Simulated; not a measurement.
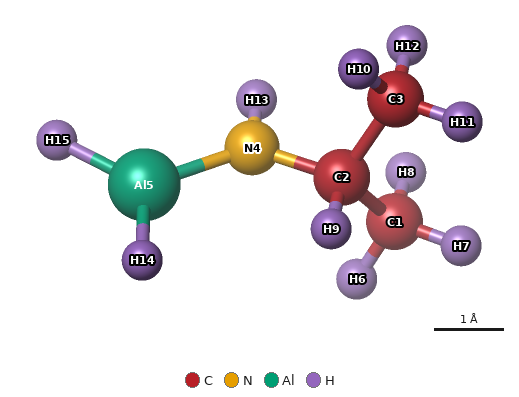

The structure as given in the input (ball-and-stick view, seen at a tilt; atoms are numbered from 1 in the order of the input). Sticks mark near contacts.

Single-point calculation, with input and output: C3H10AlN

System: C3H10AlN.
Method: UKS SVWN5/cc-pVTZ-rifit.

Some settings of this run were made unusual or wrong on purpose. The geometry comes from this level: PBE0-D4/def2-TZVP.

Input
```yaml
crystal:
  periodic: [false, false, false]
  atoms:
    - {symbol: C, position_ang: [-0.394127, -1.431825, -0.824475]}
    - {symbol: C, position_ang: [0.281770, -0.313032, -0.043440]}
    - {symbol: C, position_ang: [1.462763, 0.256571, -0.817541]}
    - {symbol: N, position_ang: [-0.664847, 0.726667, 0.321099]}
    - {symbol: Al, position_ang: [-1.158312, 1.255561, 1.933783]}
    - {symbol: H, position_ang: [-1.217620, -1.861051, -0.250523]}
    - {symbol: H, position_ang: [0.312188, -2.229449, -1.069275]}
    - {symbol: H, position_ang: [-0.802759, -1.047003, -1.764700]}
    - {symbol: H, position_ang: [0.663794, -0.737050, 0.893685]}
    - {symbol: H, position_ang: [1.965533, 1.033898, -0.238947]}
    - {symbol: H, position_ang: [2.190982, -0.521291, -1.061725]}
    - {symbol: H, position_ang: [1.122374, 0.702721, -1.757865]}
    - {symbol: H, position_ang: [-1.060047, 1.168264, -0.499203]}
    - {symbol: H, position_ang: [-0.501710, 0.521059, 3.174945]}
    - {symbol: H, position_ang: [-2.221785, 2.425262, 2.033681]}
basis:
  gaussian: {orbitals: cc-pVTZ-rifit, point_charges: [{charge: 0.50, position_ang: [5.617, -0.975, 0.996]}]}
magnetization: {spin_polarized: true, initial_magnetization: 0}
hamiltonian: {xc: {name: SVWN5}}
```

Run as:
```bash
dft run in.yaml --threads 4 --pin off --events-out ev --progress --plain --max-ram 10444MiB
```

Log
```
Functional definition: SVWN5
  name "SVWN5"
  cite "Dirac, Proc. Camb. Phil. Soc. 26, 376 (1930) doi:10.1017/S0305004100016108"
  cite "Slater, Phys. Rev. 81, 385 (1951) doi:10.1103/PhysRev.81.385"
  cite "Vosko, Wilk & Nusair, Can. J. Phys. 58, 1200 (1980) doi:10.1139/p80-159"
  exchange = slater_x
  correlation = vwn5_c
1992 factors; their error is unknown
mean field evaluation 1: about -11196.9245 eV, gradient 4.5e1 eV
mean field evaluation 2: about -11159.3708 eV, gradient 9.1e1 eV
mean field evaluation 4: about -11205.4725 eV, gradient 5.8e0 eV
mean field evaluation 8: about -11205.6594 eV, gradient 3.2e-1 eV
mean field evaluation 16: about -11205.6456 eV, gradient 2.7e-4 eV
mean field -11205.64558744 eV, -411.7998798790 hartree, gradient 3.1e-5 eV, S^2 0.000000; 0 other end points of the search recorded, 0 dependent functions left out
reference -11205.64562586 eV, -411.7998812910 hartree; 24, 24 occupied and 722, 722 virtual orbitals, 1992 factors
Total energy: -11205.64562586 eV, -411.7998812910 hartree
```

What the run reported

- outcome: converged
- total energy: −11205.6456 eV
- SCF solution under orbital rotations: stable
- hardware: 4 threads of Arm Neoverse V1, 23 GiB of memory available, shared host
- wall time: 11 s (CPU time 37 s)
- peak memory: 2.7 GiB

Diagnosis

A setting was made wrong on purpose: basis. The run converged all the same; its numbers are those of the faulty input and shouldn't be used.
